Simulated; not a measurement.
# Zr_Si (0) in a 126-atom cell of Si3N4 (P6_3/m), part 2 of 2

One charge state (0) of a substitutional impurity in Si3N4 (P6_3/m), run in a cell of 126 host atoms with 1 Si taken out and 1 Zr put in.

Plane-wave PAW DFT, PBEsol; relaxation and single points of a defect supercell.

So far: Starting point; Geometry, PBEsol.

### 2. Geometry, PBEsol (continued)

Level of this step: plane-wave PAW DFT, PBEsol; relaxation of all atoms of a defect supercell; PAW set soft_1.

The steps of the relaxation:

```
step  energy less that of the first step (eV)  largest force component (eV/Å)
   1                                   0.0000                         10.2126
   2                                  -7.0611                          2.8867
   3                                  -9.0460                          1.0024
   4                                  -9.1548                          0.4444
   5                                  -9.1823                          0.0335
   6                                  -9.1827                          0.0166
```

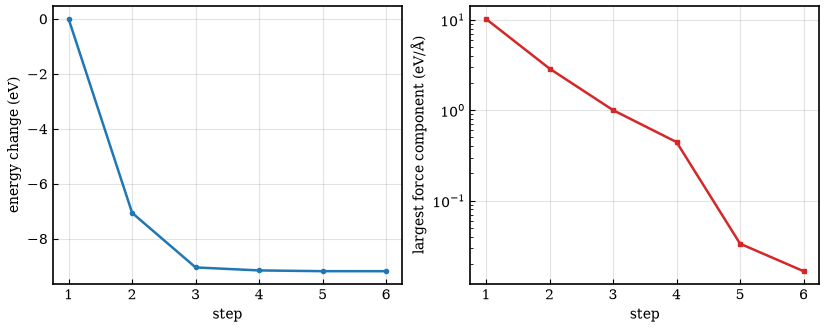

Energy and largest force along the relaxation.

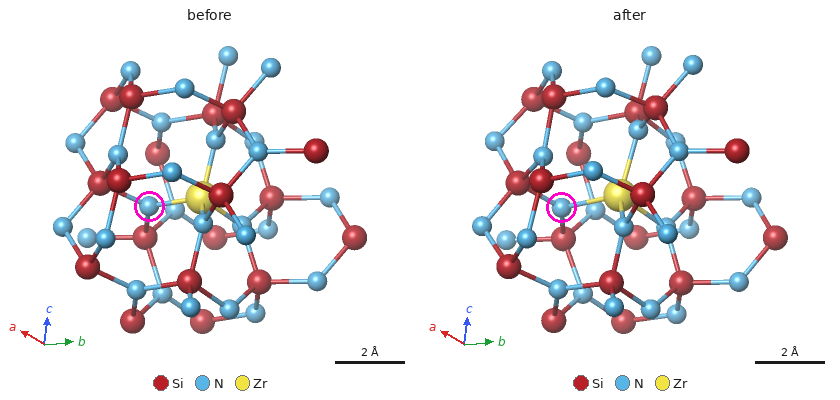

Before and after: the atoms that start within 5 Å of the centre. N62, which moves most, is ringed if it is among them.

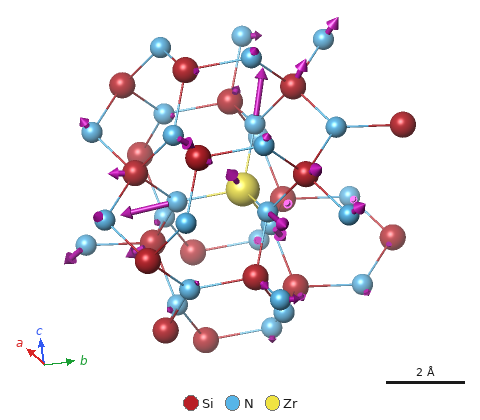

Displacements in the relaxation from the typed sites near the centre, exaggerated, the mean shift taken out; the longest in the cell stands for 0.29 Å.

The atoms that moved most (Å, from the sites as typed, ahead of the random displacement, the mean shift of all atoms taken out):

```
atom      dx      dy      dz  length
 N62   0.217  -0.195   0.001   0.292
N113   0.017   0.168   0.229   0.285
 N71   0.017   0.168  -0.229   0.285
 N76   0.028  -0.152   0.000   0.155
Zr44   0.112   0.086   0.000   0.141
Si52   0.060  -0.122   0.000   0.136
 N67  -0.111  -0.077   0.000   0.135
 N83  -0.128  -0.042   0.000   0.134
```

The largest force component ends at 0.0166 eV/Å, within the tolerance of 0.02 eV/Å. The energy fell by 9.18 eV, counted from the randomly displaced start.

Neighbours of Zr44 at the end:

```
atom  distance (Å)
N113         1.981
 N71         1.981
 N62         1.993
 N67         2.016
 N83         2.822
Si86         2.965
 Si2         2.965
Si56         3.000
```

### 3. Levels and charges at this geometry

Defect states can disperse in a cell of this size, so the energy is taken again at a 2×2×2 shifted mesh, on the relaxed structure. This run also reports how far each state near the gap is spread.

The sampling is now a 2×2×2 shifted mesh.

Input file q0.point/input.yaml:

```yaml
crystal:
  checkpoint: "../q0.relax.run"
  host: checkpoint
basis:
  ecutwfc: 420
  xc_grid: 2
hamiltonian:
  xc: pbesol
  pseudopotentials: { kind: paw, paw: { folder: soft_1 }, xc_functional: pbe }
kpoints:
  mp_grid: { grid: [2, 2, 2], shift: [0.5, 0.5, 0.5] }
scf:
  occupations: { method: fermi_dirac, width: 0.01 }
  max_iter: 60
output:
  forces: true
  eigenvalues: true
  charged_corrections:
    epsilon: [4.29, 4.29, 4.37]
    static_epsilon: [8.29, 8.29, 8.25]
    defect_position: [0.352834, 0.473222, 0.583333]
  eigenstates: { localisation: true }
  populations: true
  band_densities: [{ bands: [v1, v1] }, { bands: [c1, c1] }]
  write_density: true
  write_potential: true
  volumetric_format: npy
  elf: true
checkpoint:
  read: "../q0.relax.run"
  write: "../q0.point.run"
  compress: false
  write_wavefunctions: false
  write_every: 100000
```

Launch:

```sh
dft run input.yaml --threads 4 --pin off --max-ram 15073MiB --backend cpu --events-out ev --progress --plain --runs-dir out
```

Numbers of over 12 decimals in the logs are rounded to 6 here.

The log of the run:

```text
[...]
crystal.checkpoint: the structure is that of <dir>, a `relax` run, at its step 6: its result, under pbesol at a charge of 0 e; 126 atoms read, 0 with a starting moment; crystal.structure_sha256 for this input is
[...]
Crystal: 126 atoms, lattice volume = 1318.628 Å³
Basis set: ecut = 420 eV, 25805 PW (Γ), exchange–correlation on 180×180×120 points (8 copies of the dense FFT grid, shifted against one another)
Bands: 418, of which v1, the nominal top of the filled ones, is band 292 counted from 1 (291 counted from 0)
Symmetry: 1 space group operations
[...]
k-points: 4 of 8 (time reversal used)
[...]
Stability of the state it starts from, as read at its close in the unpolarized treatment: not read negative (Ritz values of 1 − χ₀K, real part plus size of imaginary part, from 1.1 to 1.7, by its mixing steps under no symmetry)
[...]
iter 1 solved again at ethr=4.48e-8 eV; its pass at ethr=3.10e-3 eV (dr2=2.62e-4 eV) is discarded
[...]
SCF iter   4: F=-64470.491245 eV  HF=-64470.491245 eV  |F-HF|=2.28e-8  |Δ(HF+E_count)|=   4.31e-8  Δρ=1.11e-6  dr2=2.65e-8  ethr=1.71e-11  ⟨swp⟩=13.5  Hψ=11500  notcnv=0
SCF 1 converged in 4 iterations: F = -64470.491245 eV  dr2 = 2.65e-8
[...]
SCF converged after 4 iterations
Free energy (F): -64470.491245 eV
[...]
Internal energy: -64470.491245 eV  (E = F + TS)
E sigma→0 (E₀):  -64470.491245 eV
Fermi energy:    9.962066 eV
[...]
--- Forces (eV/Å), atoms counted from 1 ---
  atom   1  Si     0.00082517    -0.00178509     0.00101143
  atom   2  Si     0.00200044     0.00073409     0.00132112
  [... 41 atoms left out ...]
  atom  44  Zr    -0.01890527     0.01061611    -0.00087390
  [... 11 atoms left out ...]
  atom  56  Si     0.00487588     0.00250281    -0.00112952
  [... 5 atoms left out ...]
  atom  62  N      0.00150095    -0.00951855    -0.00193123
  [... 4 atoms left out ...]
  atom  67  N      0.00182815     0.00132266    -0.00341155
  [... 3 atoms left out ...]
  atom  71  N     -0.00442478    -0.00051340    -0.00166268
  [... 11 atoms left out ...]
  atom  83  N     -0.00108056    -0.00452904     0.00162053
  [... 2 atoms left out ...]
  atom  86  Si     0.00151137    -0.00031645     0.00109088
  [... 4 atoms left out ...]
  atom  91  Si     0.00181338     0.00124993     0.00030311
  [... 21 atoms left out ...]
  atom 113  N     -0.00120831    -0.00062543     0.00023246
  [... 13 atoms left out ...]
  max |Σ_I F_I| component: 2.58e-5 eV/Å
--- Band table (eV) ---
[...]
[... further k-points left out ...]
--- Löwdin populations: 126 sites ---
  site symbol       q [e]
     0     Si      2.6426
     1     Si      2.6630
  [... 41 atoms left out ...]
    43     Zr     10.8149
  [... 11 atoms left out ...]
    55     Si      2.6587
  [... 5 atoms left out ...]
    61      N      5.8663
  [... 4 atoms left out ...]
    66      N      5.8516
  [... 3 atoms left out ...]
    70      N      5.8480
  [... 11 atoms left out ...]
    82      N      5.8886
  [... 2 atoms left out ...]
    85     Si      2.6630
  [... 4 atoms left out ...]
    90     Si      2.6522
  [... 21 atoms left out ...]
   112      N      5.8480
  [... 13 atoms left out ...]
  spilling = 0.013817 (of n_electrons = 584.000000)
--- Band densities, each state counted as filled ---
  window                                       electrons  max residual (eV)  cut levels
  bands: [v1, v1]                               2.000000             2.4e-9           0
  bands: [c1, c1]                               2.000000             7.1e-5           0
```

Run time: 3.9 min. Hardware: 4 threads of Intel Xeon Platinum 8259CL at 2.50GHz (Skylake/Cascade Lake), shared host; peak memory 9 GiB; 15 min of CPU time.

Under PBEsol at a 2×2×2 shifted mesh the largest force component on this structure is 0.02 eV/Å.

States next to the filling edge at the first k-point, on the run's own zero (eigenstates.tsv). The participation number counts the atoms that a state is spread over, of 126; bands count from 0.

```
spin  band  energy (eV)  occupation  participation  largest share on  share
both   286        7.760        2.00           68.6               N62   0.04
both   287        7.790        2.00           54.5               N62   0.07
both   288        7.899        2.00           30.5               N62   0.09
both   289        7.915        2.00           30.2               N22   0.07
both   290        7.988        2.00           70.4               N62   0.05
both   291        8.036        2.00           58.8               N19   0.04
both   292       11.797        0.00            4.6              Zr44   0.45
both   293       12.142        0.00            6.0              Zr44   0.38
both   294       12.484        0.00           12.9              Zr44   0.24
both   295       12.819        0.00           91.8              Zr44   0.03
both   296       12.898        0.00           54.1              Zr44   0.10
```

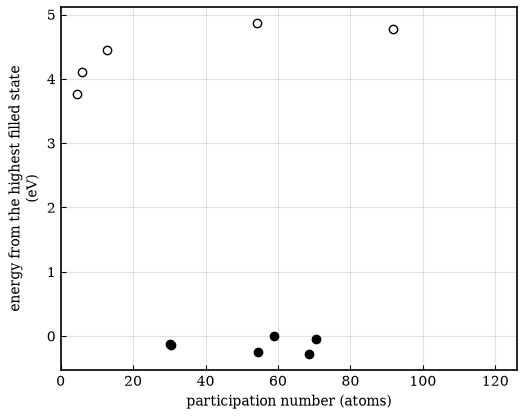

States next to the filling edge at the first k-point: energy against spread. Filled marks are occupied, open marks empty.

Under PBEsol at the first k-point of a 2×2×2 shifted mesh, the highest filled state is spread over 59 of 126 atoms, and the lowest empty one, 3.76 eV above it, is spread over 5 of 126 atoms.

Valence electrons by atom (Löwdin), nearest atoms first, with the excess over far atoms of the same element, which can also hold differences between inequivalent host sites (the log counts sites from 0):

```
atom  distance from the centre (Å)  electrons  excess
Zr44                          0.14     10.815       -
 N67                          1.87      5.852  -0.054
 N62                          2.02      5.866  -0.039
N113                          2.02      5.848  -0.058
 N71                          2.03      5.848  -0.058
Si86                          2.96      2.663   0.020
 N83                          2.96      5.889  -0.017
 Si2                          2.96      2.663   0.020
```

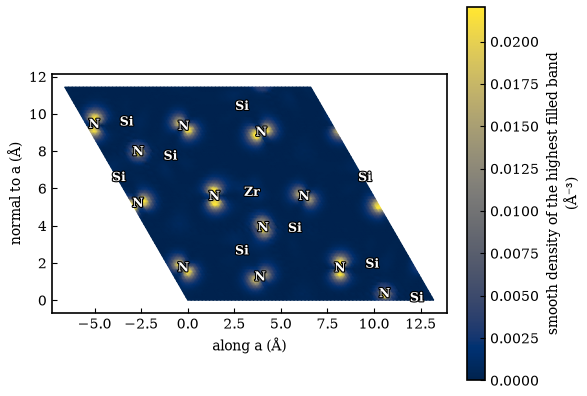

Smooth density of the highest filled band in the ab plane at fractional z = 0.583, through the centre, with atoms of Si and Zr and N within 0.45 Å of it.

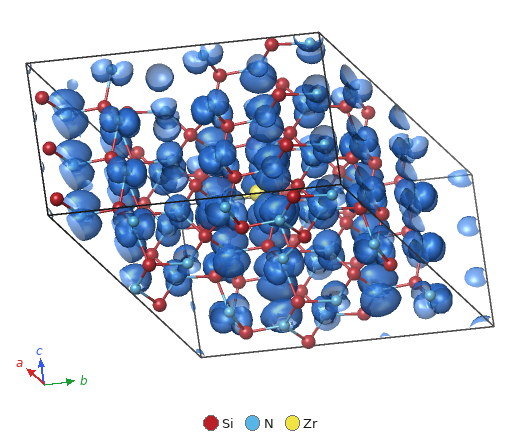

Surface of smooth density of the highest filled band = 0.0029 Å⁻³, which holds about 70 % of the integral of its size.

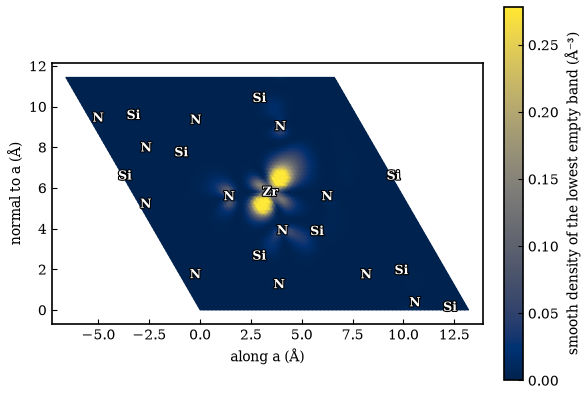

Smooth density of the lowest empty band in the ab plane at fractional z = 0.583, through the centre, with atoms of Si and Zr and N within 0.45 Å of it.

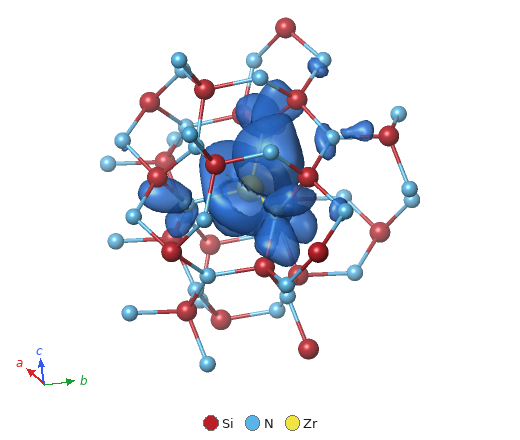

Surface of smooth density of the lowest empty band = 0.014 Å⁻³, which holds about 70 % of the integral of its size. Atoms within 5.5 Å of the centre are drawn.

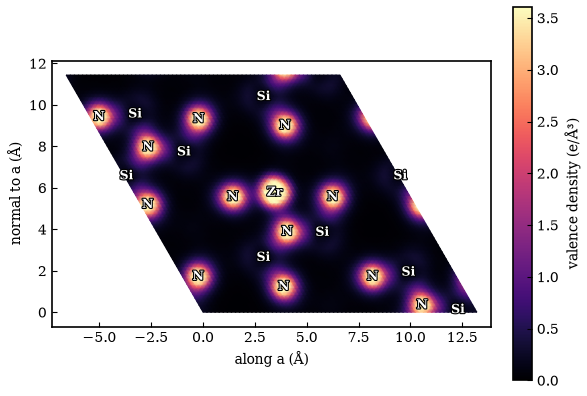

Valence density in the ab plane at fractional z = 0.583, through the centre, with atoms of Si and Zr and N within 0.45 Å of it. It is the smooth field of the valence electrons, not physical close to the nuclei.

### 4. Summary of results

```yaml
charge: 0
total_moment: none, the run has no spin polarisation
energy_gained_in_the_first_finished_relaxation_of_this_state_as_set_up: 9.18 eV, from the randomly displaced start
largest_displacement_from_the_ideal_sites: 0.29 Å
neighbours_of_zr44: N 1.98, N 1.98, N 1.99, N 2.02, N 2.82, Si 2.97, Si 2.97, Si 3.00 Å
move_of_zr44_off_its_site: 0.14 Å
highest_filled_state_at_the_first_k_point: spread over 59 of 126 atoms
lowest_empty_state_at_the_first_k_point: 3.76 eV above it, spread over 5 of 126 atoms
```

At charge 0 the cell relaxes by 9.18 eV from its start (a figure that depends in part on that start) in its first finished relaxation; after the last one (PBEsol) atoms stand up to 0.29 Å from the ideal sites; at the first k-point the highest filled state is spread over 59 of 126 atoms and the lowest empty one lies 3.76 eV above it. place-levels (PBEsol) holds charge 0 at 0 μB, and puts (+1/0) at 0.00 eV (with band filling) and (0/−1) at 3.62 eV above the valence top, with a gap of 4.19 eV. The energy fell by 9.183 eV from the randomly displaced start; against the sites as typed, N62 ends farthest off, by 0.29 Å, once the mean shift is taken out. What this leaves open: the images are only 8.7 Å apart; PBEsol makes the gap too small and tends to spread out bound carriers.

[Logs are printed without paths, hosts, clocks, repeated set-up lines and the standing remarks that a program may print on its own settings, such as how far it seeks lower states.]

[Hosts, paths, dates, database ids (printed as entryN), source tags and the programs' standing remarks are cut or masked in the printed files.]

[A defect's name tells the site on which it was built; relaxed atoms can leave that site.]

[For some hosts the program warned that the k-mesh of the response run may be too coarse for force constants and the static dielectric constant; such warnings are not shown here.]
